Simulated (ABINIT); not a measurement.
# Neighbours in TaN, shell by shell

TaN in the cubic space group Fm3̄m, a = 4.378 Å. This is the relaxed structure, by PBEsol in ABINIT.

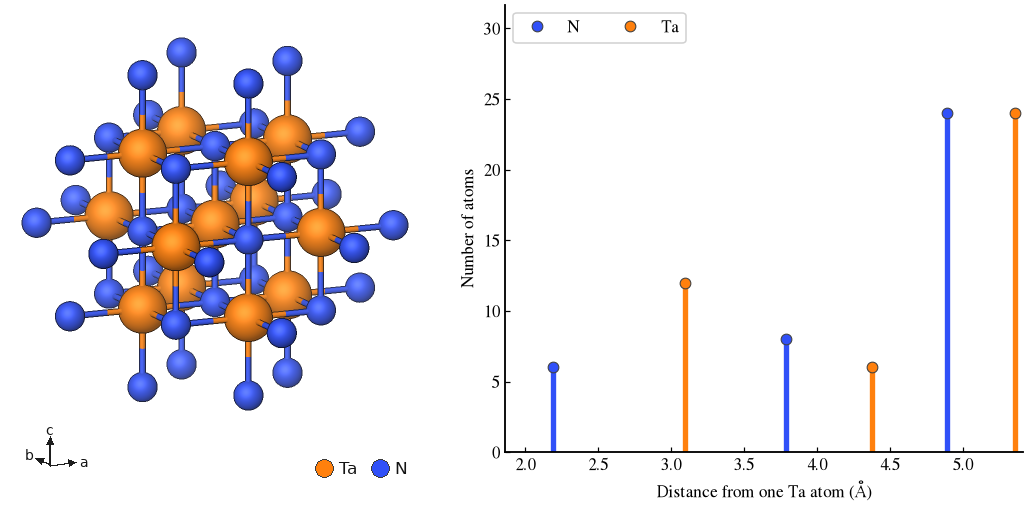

Counting outward from one Ta, the atoms come in shells: 6 N at 2.19 Å, 12 Ta at 3.10 Å, 8 N at 3.79 Å and 6 Ta at 4.38 Å. These are the distances at which a pair distribution function of the crystal peaks. The nearest other Ta atoms lie 3.10 Å away, 1.41 times as far as the first shell.

| distance (Å) | element | atoms |
| --- | --- | --- |
| 2.189 | N | 6 |
| 3.095 | Ta | 12 |
| 3.791 | N | 8 |
| 4.378 | Ta | 6 |
| 4.894 | N | 24 |
| 5.361 | Ta | 24 |

Run time: 17 s on 8 MPI ranks of Arm Neoverse V1, shared host (ABINIT, relax cell and atoms, PBEsol, TaN, 2 atoms, k-mesh 10×10×10, cutoff 544.2 eV).
